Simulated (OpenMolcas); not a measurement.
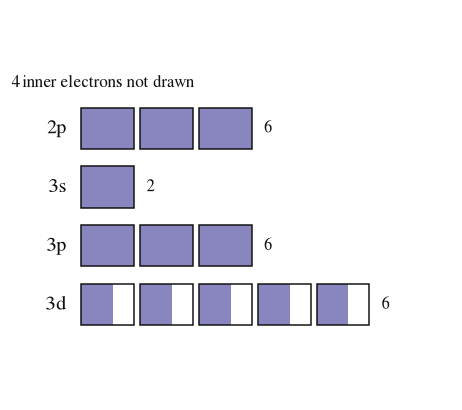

The outer shells of the leading configuration of the lowest level: a box for each of the 2l + 1 orbitals, shaded by the share of the shell that is filled, with the electron count at the right.

Co³⁺: multiconfigurational calculation (part 1 of 2)

- system: Co³⁺, among 6 point charges of −0.75 e at 1.97 Å, octahedron (Oh), whose field is part of the energies.
- method: state-averaged CASSCF, active space 6 electrons in the shell 3d, basis ANO-RCC-VTZP, DKH2 scalar Hamiltonian, spin-orbit coupling by RASSI with atomic mean-field integrals (OpenMolcas)

### Input
```
&GATEWAY
Coord
1

Co 0.0 0.0 0.0
Basis=ANO-RCC-VTZP
Group=XYZ
NoMove
AngMom=0.0 0.0 0.0
AMFI
XField
3 Angstrom 0
1.970000 0.000000 0.000000 -0.750000
0.000000 1.970000 0.000000 -0.750000
0.000000 0.000000 1.970000 -0.750000
&SEWARD
&RASSCF
FileOrb=start.orb
Symmetry=1
Spin=5
nActEl=6 0 0
Inactive=3 6
Ras2=5 0
CIRoot=5 5 1
SDav=5
CIMx=300
Iter=120 100
PrWF=0.3
OrbListing=Nothing
MaxOrb=0
>>> COPY $Project.JobIph JOB001
&RASSCF
FileOrb=start.orb
Symmetry=1
Spin=3
nActEl=6 0 0
Inactive=3 6
Ras2=5 0
CIRoot=45 45 1
SDav=45
CIMx=300
Iter=120 100
PrWF=0.3
OrbListing=Nothing
MaxOrb=0
>>> COPY $Project.JobIph JOB002
&RASSCF
FileOrb=start.orb
Symmetry=1
Spin=1
nActEl=6 0 0
Inactive=3 6
Ras2=5 0
CIRoot=50 50 1
SDav=50
CIMx=300
Iter=120 100
PrWF=0.3
OrbListing=Nothing
MaxOrb=0
>>> COPY $Project.JobIph JOB003
&RASSI
NrOfJobIphs=3 5 45 50
1 2 3 4 5
1 2 3 4 5 6 7 8 9 10 11 12 13 14 15 16 17 18 19 20 21 22 23 24 25 26 27
28 29 30 31 32 33 34 35 36 37 38 39 40 41 42 43 44 45
1 2 3 4 5 6 7 8 9 10 11 12 13 14 15 16 17 18 19 20 21 22 23 24 25 26 27
28 29 30 31 32 33 34 35 36 37 38 39 40 41 42 43 44 45 46 47 48 49 50
IphNames
JOB001
JOB002
JOB003
EJob
SpinOrbit
DIPRint=1.0
SOCoupling=1000.0
Subsets=2
Property=9
'ANGMOM' 1 'ANGMOM' 2 'ANGMOM' 3 'MLTPL  1' 1 'MLTPL  1' 2 'MLTPL  1' 3
'AMFI' 1 'AMFI' 2 'AMFI' 3
SOProperty=3
'ANGMOM' 1 'ANGMOM' 2 'ANGMOM' 3
```

The file start.orb holds starting orbitals from an earlier step. A driver script formed the levels outside the program, from RASSI's spin-orbit matrix and the active-space energies, averaged over the components of each term or state.

Hardware: 1 thread of Arm Neoverse V1, 24 GiB of memory available, shared host.

Command:
```bash
OMP_NUM_THREADS=1 MOLCAS_MEM=1689 MOLCAS_PROJECT=a pymolcas a.inp > a.log  # once for each step of the input, in one work folder
```

### The program's output (extracts)
```
--- SEWARD ---
Basis set label: CO.ANO-RCC...6S5P3D2F1G.

      Electronic valence basis set:
      ------------------
      Associated Effective Charge  27.000000 au
      Associated Actual Charge     27.000000 au
      Nuclear Model: Point charge

      Shell  nPrim  nBasis  Cartesian Spherical Contaminant
         s      21       6        X
         p      15       5        X
         d      10       3                 X
         f       6       2                 X
         g       4       1                 X
                  Relativistic Douglas-Kroll-Hess integrals:
                    - DKH order of Hamiltonian: 2
                    - DKH order of Properties : 0
                  Atomic mean-field integrals
--- RASSCF ---
Wave function specifications:
      -----------------------------

      Number of closed shell electrons          18
      Number of electrons in active shells       6
      Max number of holes in RAS1 space          0
      Max nr of electrons in RAS3 space          0
      Number of inactive orbitals                9
      Number of active orbitals                  5
      Number of secondary orbitals              45
      Spin quantum number                      2.0
      State symmetry                             1
Orbital specifications:
      -----------------------

      Symmetry species                           1   2
                                                ag  au
      Frozen orbitals                            0   0
      Inactive orbitals                          3   6
      Active orbitals                            5   0
      RAS1 orbitals                              0   0
      RAS2 orbitals                              5   0
      RAS3 orbitals                              0   0
      Secondary orbitals                        22  23
      Deleted orbitals                           0   0
      Number of basis functions                 30  29
      Number of CSFs                             5
      Number of root(s) required                 5
      Iter CI   SX   CI       RASSCF       Energy    max ROT     max BLB   max BLB  Level Ln srch  Step   QN
          iter iter root      energy       change     param      element    value   shift minimum  type update
 Nr of preliminary CI iterations:   1
      Total energies have been shifted. Add                -1000.00 au
        1   1    9    0  -393.13509588    0.00E+00   1.69E-01*   6  14 1  4.90E-01*  0.00   0.00    SX    NO
        2   1   10    0  -393.40955521   -2.74E-01*  6.86E-02    4  10 2  3.60E-01*  0.00   0.00    SX    NO
        3   1    9    0  -393.44387342   -3.43E-02*  5.48E-02    5  11 2 -1.78E-01*  0.00   0.00    SX    NO
        4   1    9    0  -393.45973136   -1.59E-02* -3.81E-02    6  12 2  1.34E-01*  0.00   0.00    SX    NO
        5   1    9    0  -393.46583291   -6.10E-03* -1.50E-02    4  10 2 -9.31E-02*  0.00   0.58    LS   YES
        6   1    7    0  -393.47299146   -7.16E-03* -1.68E-03    4  12 1  5.14E-03*  0.00   1.08    QN   YES
        7   1    6    0  -393.47303340   -4.19E-05*  1.62E-04    4  10 2  5.45E-04*  0.00   0.99    QN   YES
        8   1    5    0  -393.47303360   -2.03E-07*  3.02E-05    5  11 2  8.70E-05   0.00   0.94    QN   YES
        9   1    4    0  -393.47303361   -8.27E-09  -8.41E-07    6  12 2 -5.55E-06   0.00   0.97    QN   YES
      Convergence after  9 iterations
       10   1    4    0  -393.47303361   -2.07E-11  -8.41E-07    4  13 2  1.92E-07   0.00   0.97    QN   YES
      Natural orbitals and occupation numbers for root  1
      sym 1:   1.000000   2.000000   1.000000   1.000000   1.000000
      Natural orbitals and occupation numbers for root  2
      sym 1:   1.000000   1.000000   2.000000   1.000000   1.000000
      Natural orbitals and occupation numbers for root  3
      sym 1:   2.000000   1.000000   1.000000   1.000000   1.000000
::    RASSCF root number  1 Total energy:  -1393.47580134
::    RASSCF root number  2 Total energy:  -1393.47580134
::    RASSCF root number  3 Total energy:  -1393.47580134
::    RASSCF root number  4 Total energy:  -1393.46888201
::    RASSCF root number  5 Total energy:  -1393.46888201
--- RASSCF ---
Wave function specifications:
      -----------------------------

      Number of closed shell electrons          18
      Number of electrons in active shells       6
      Max number of holes in RAS1 space          0
      Max nr of electrons in RAS3 space          0
      Number of inactive orbitals                9
      Number of active orbitals                  5
      Number of secondary orbitals              45
      Spin quantum number                      1.0
      State symmetry                             1
Orbital specifications:
      -----------------------

      Symmetry species                           1   2
                                                ag  au
      Frozen orbitals                            0   0
      Inactive orbitals                          3   6
      Active orbitals                            5   0
      RAS1 orbitals                              0   0
      RAS2 orbitals                              5   0
      RAS3 orbitals                              0   0
      Secondary orbitals                        22  23
      Deleted orbitals                           0   0
      Number of basis functions                 30  29
      Number of CSFs                            45
      Number of root(s) required                45
      Iter CI   SX   CI       RASSCF       Energy    max ROT     max BLB   max BLB  Level Ln srch  Step   QN
          iter iter root      energy       change     param      element    value   shift minimum  type update
 Nr of preliminary CI iterations:   1
      Total energies have been shifted. Add                -1000.00 au
        1   1    6    0  -393.29381688    0.00E+00   9.59E-03    8  16 1 -2.15E-02*  0.00   0.00    SX    NO
        2   1    8    0  -393.29436398   -5.47E-04*  4.88E-03    6  10 2 -2.15E-02*  0.00   0.00    SX    NO
        3   1    8    0  -393.29449278   -1.29E-04* -3.88E-03    6  10 2  1.29E-02*  0.00   0.00    SX    NO
        4   1    8    0  -393.29455803   -6.52E-05*  2.82E-03    6  10 2 -9.91E-03*  0.00   0.00    SX    NO
        5   1    8    0  -393.29459400   -3.60E-05*  1.19E-03    6  10 2  7.26E-03*  0.00   0.58    LS   YES
        6   1    5    0  -393.29463669   -4.27E-05*  9.25E-06    8  16 1 -3.34E-05   0.00   1.01    QN   YES
        7   1    4    0  -393.29463669   -2.09E-09  -6.82E-07    6  10 2 -4.12E-06   0.00   1.04    QN   YES
      Convergence after  7 iterations
        8   1    4    0  -393.29463669   -1.50E-11  -6.82E-07    6  10 2 -6.20E-07   0.00   1.04    QN   YES
      Natural orbitals and occupation numbers for root  1
      sym 1:   1.509649   0.958256   1.543189   0.637544   1.351362
      Natural orbitals and occupation numbers for root  2
      sym 1:   1.537987   0.578345   1.322854   1.022051   1.538763
      Natural orbitals and occupation numbers for root  3
      sym 1:   1.509560   0.637523   1.543315   0.958282   1.351320
::    RASSCF root number  1 Total energy:  -1393.36085333
::    RASSCF root number  2 Total energy:  -1393.36085333
::    RASSCF root number  3 Total energy:  -1393.36085333
::    RASSCF root number  4 Total energy:  -1393.35891808
::    RASSCF root number  5 Total energy:  -1393.35891808
::    RASSCF root number  6 Total energy:  -1393.35891808
::    RASSCF root number  7 Total energy:  -1393.35501724
::    RASSCF root number  8 Total energy:  -1393.35501724
::    RASSCF root number  9 Total energy:  -1393.35501724
::    RASSCF root number 10 Total energy:  -1393.35450926
::    RASSCF root number 11 Total energy:  -1393.35450926
::    RASSCF root number 12 Total energy:  -1393.34479459
::    RASSCF root number 13 Total energy:  -1393.34479459
::    RASSCF root number 14 Total energy:  -1393.34479459
::    RASSCF root number 15 Total energy:  -1393.33913934
::    RASSCF root number 16 Total energy:  -1393.33913934
::    RASSCF root number 17 Total energy:  -1393.33913934
::    RASSCF root number 18 Total energy:  -1393.33795527
::    RASSCF root number 19 Total energy:  -1393.33795527
::    RASSCF root number 20 Total energy:  -1393.33795527
::    RASSCF root number 21 Total energy:  -1393.33734675
::    RASSCF root number 22 Total energy:  -1393.32913514
::    RASSCF root number 23 Total energy:  -1393.32913514
::    RASSCF root number 24 Total energy:  -1393.32913514
::    RASSCF root number 25 Total energy:  -1393.32557514
::    RASSCF root number 26 Total energy:  -1393.32557514
::    RASSCF root number 27 Total energy:  -1393.32337114
::    RASSCF root number 28 Total energy:  -1393.32337114
::    RASSCF root number 29 Total energy:  -1393.32337114
::    RASSCF root number 30 Total energy:  -1393.32257477
--- RASSCF ---
Wave function specifications:
      -----------------------------

      Number of closed shell electrons          18
      Number of electrons in active shells       6
      Max number of holes in RAS1 space          0
      Max nr of electrons in RAS3 space          0
      Number of inactive orbitals                9
      Number of active orbitals                  5
      Number of secondary orbitals              45
      Spin quantum number                      0.0
      State symmetry                             1
Orbital specifications:
      -----------------------

      Symmetry species                           1   2
                                                ag  au
      Frozen orbitals                            0   0
      Inactive orbitals                          3   6
      Active orbitals                            5   0
      RAS1 orbitals                              0   0
      RAS2 orbitals                              5   0
      RAS3 orbitals                              0   0
      Secondary orbitals                        22  23
      Deleted orbitals                           0   0
      Number of basis functions                 30  29
      Number of CSFs                            50
      Number of root(s) required                50
      Iter CI   SX   CI       RASSCF       Energy    max ROT     max BLB   max BLB  Level Ln srch  Step   QN
          iter iter root      energy       change     param      element    value   shift minimum  type update
 Nr of preliminary CI iterations:   1
      Total energies have been shifted. Add                -1000.00 au
        1   1    6    0  -393.20584655    0.00E+00  -4.18E-03    4  12 1 -9.00E-03*  0.00   0.00    SX    NO
        2   1    8    0  -393.20598148   -1.35E-04*  2.20E-03    6  10 2 -1.07E-02*  0.00   0.00    SX    NO
        3   1    7    0  -393.20601315   -3.17E-05* -1.74E-03    6  10 2  6.42E-03*  0.00   0.00    SX    NO
        4   1    7    0  -393.20602950   -1.64E-05*  1.27E-03    6  10 2 -4.97E-03*  0.00   0.00    SX    NO
        5   1    7    0  -393.20603853   -9.02E-06* -5.40E-04    6  10 2  3.65E-03*  0.00   0.57    LS   YES
        6   1    4    0  -393.20604948   -1.10E-05* -2.82E-06    4  12 1 -9.04E-06   0.00   1.00    QN   YES
        7   1    3    0  -393.20604948   -2.93E-10   3.06E-07    6  10 2 -2.44E-06   0.00   1.11    QN   YES
      Convergence after  7 iterations
        8   1    3    0  -393.20604948   -4.77E-12   3.06E-07    6  10 2 -2.56E-07   0.00   1.11    QN   YES
      Natural orbitals and occupation numbers for root  1
      sym 1:   1.778479   1.778479   0.332281   1.778479   0.332281
      Natural orbitals and occupation numbers for root  2
      sym 1:   0.862947   1.680041   1.840470   1.154587   0.461955
      Natural orbitals and occupation numbers for root  3
      sym 1:   1.858351   1.139941   0.439166   1.676820   0.885723
::    RASSCF root number  1 Total energy:  -1393.30674041
::    RASSCF root number  2 Total energy:  -1393.30401912
::    RASSCF root number  3 Total energy:  -1393.30401912
::    RASSCF root number  4 Total energy:  -1393.30401912
::    RASSCF root number  5 Total energy:  -1393.30136783
::    RASSCF root number  6 Total energy:  -1393.30136783
::    RASSCF root number  7 Total energy:  -1393.30136783
::    RASSCF root number  8 Total energy:  -1393.29652697
::    RASSCF root number  9 Total energy:  -1393.29611817
::    RASSCF root number 10 Total energy:  -1393.29611817
::    RASSCF root number 11 Total energy:  -1393.29562998
::    RASSCF root number 12 Total energy:  -1393.29562998
::    RASSCF root number 13 Total energy:  -1393.29562998
::    RASSCF root number 14 Total energy:  -1393.29221207
::    RASSCF root number 15 Total energy:  -1393.29045492
::    RASSCF root number 16 Total energy:  -1393.29045492
::    RASSCF root number 17 Total energy:  -1393.29045492
::    RASSCF root number 18 Total energy:  -1393.28894976
::    RASSCF root number 19 Total energy:  -1393.28894976
::    RASSCF root number 20 Total energy:  -1393.28438479
::    RASSCF root number 21 Total energy:  -1393.28438479
::    RASSCF root number 22 Total energy:  -1393.28438479
::    RASSCF root number 23 Total energy:  -1393.25823819
::    RASSCF root number 24 Total energy:  -1393.24624148
::    RASSCF root number 25 Total energy:  -1393.24624148
::    RASSCF root number 26 Total energy:  -1393.24624148
::    RASSCF root number 27 Total energy:  -1393.24005213
::    RASSCF root number 28 Total energy:  -1393.24005213
::    RASSCF root number 29 Total energy:  -1393.20852365
::    RASSCF root number 30 Total energy:  -1393.20738127
```

(Continued in part 2.) Outcome of the run: converged.

Cost: the OpenMolcas run behind this took 24 s on one thread of Arm Neoverse V1. The machine was shared with other jobs, which can slow a run.
